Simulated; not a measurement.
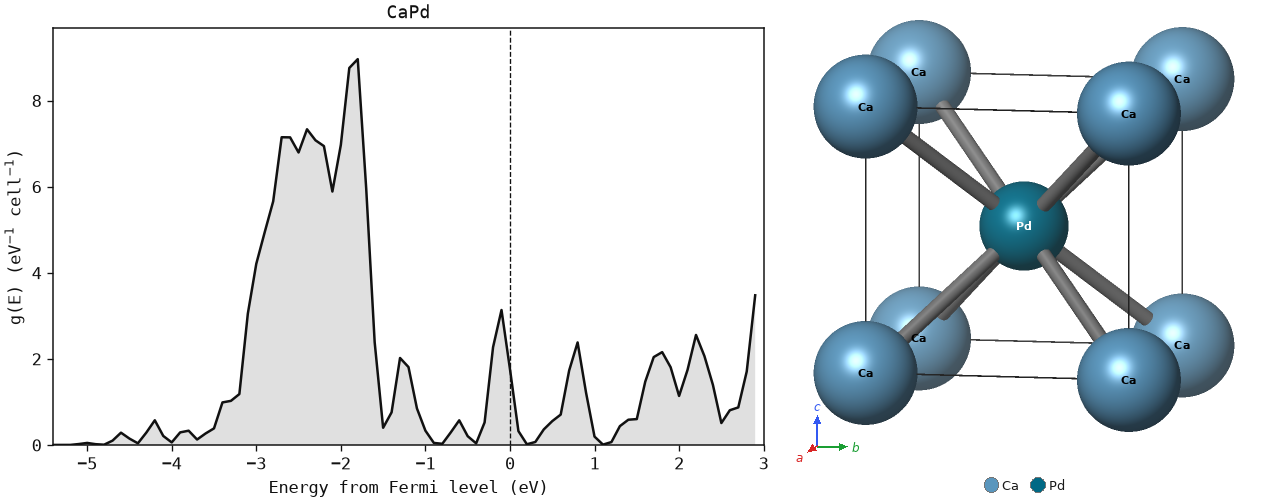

Density of states, beside the structure. Energies are counted from the Fermi level.

Input of the run:

```
crystal:
  lattice:
    - [3.50568548, 0.0, 0.0]
    - [0.0, 3.50568548, 0.0]
    - [0.0, 0.0, 3.50568548]
  atoms:
    - { symbol: Ca, position: [0.0, 0.0, 0.0] }
    - { symbol: Pd, position: [0.5, 0.5, 0.5] }
basis:
  ecutwfc: 420
kpoints:
  mp_grid: { grid: [6, 6, 6] }
hamiltonian:
  xc: pbe
scf:
  occupations: { method: gaussian, width: 0.1 }
  max_iter: 83
output:
  forces: true
  stress: true
  eigenvalues: true
  dos: { method: smearing }
```

Launched with:
```bash
dft run input.yaml --threads 1 --pin off --max-ram 1331MiB --backend cpu --events-out ev --progress --plain --runs-dir out
```

> What is the density of states at the Fermi level?

It is a metal. The density of states at the Fermi level isn't well fixed here: it changes fast, and within 0.3 eV it runs from 0.017 to 3.1 per eV and cell.

The k mesh is coarse for this system.

Cost: the PBE single point behind this (2 atoms in its input) took 0.69 s (wall time) on one thread (processor not recorded). The program was a development build.
